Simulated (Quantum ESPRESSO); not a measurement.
# Band structure of AlN

AlN in the cubic space group F4̄3m; a = 4.368 Å. The bands below were taken from a PBE calculation by Quantum ESPRESSO (a plane-wave cutoff of 980 eV). Dots are the computed points. Zero is the top of the valence band.

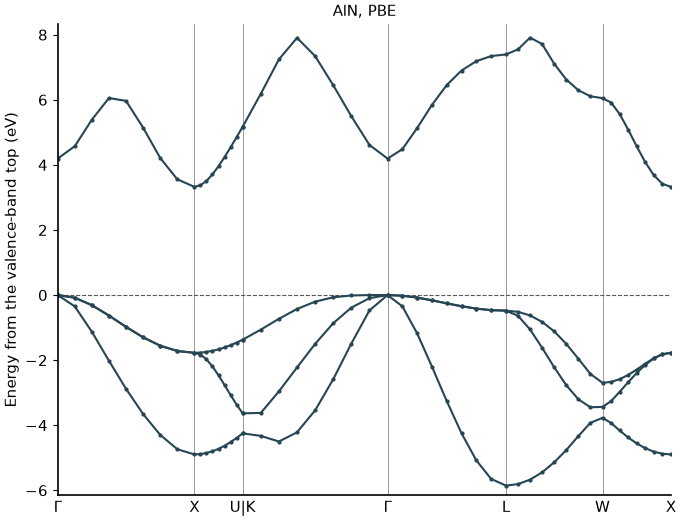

On the lines shown, the highest filled state is at Γ, the lowest empty one at X. The gap between them is 3.32 eV and indirect; the smallest vertical gap is 4.19 eV, at Γ. The uppermost set of filled bands, three in number, spans 5.9 eV on these lines. PBE as a rule gives too small a gap, so the measured one is probably larger. This is not the usual form of AlN, which has the space group P6₃mc.

| point | highest filled (eV) | lowest empty (eV) | difference (eV) |
| --- | --- | --- | --- |
| Γ | 0.00 | 4.19 | 4.19 |
| X | −1.78 | 3.32 | 5.10 |
| U | −1.37 | 5.17 | 6.54 |
| K | −1.37 | 5.17 | 6.54 |
| L | −0.48 | 7.39 | 7.87 |
| W | −2.70 | 6.05 | 8.75 |

Wall times in the study that this comes from, which may hold more runs than are used here (Quantum ESPRESSO's pw.x, PBE, AlN, 2 atoms, cutoff 72 Ry), all on 4 MPI ranks of Arm Neoverse V1, shared host:

| run | k-mesh | wall time |
| --- | --- | --- |
| SCF | 8×8×8 | 2.5 s |
| bands at fixed density | – | 1.7 s |

Each time is that of one step. Some steps read the files of earlier runs, which need not all be listed here.

[This study's Quantum ESPRESSO runs used version 7.5.]
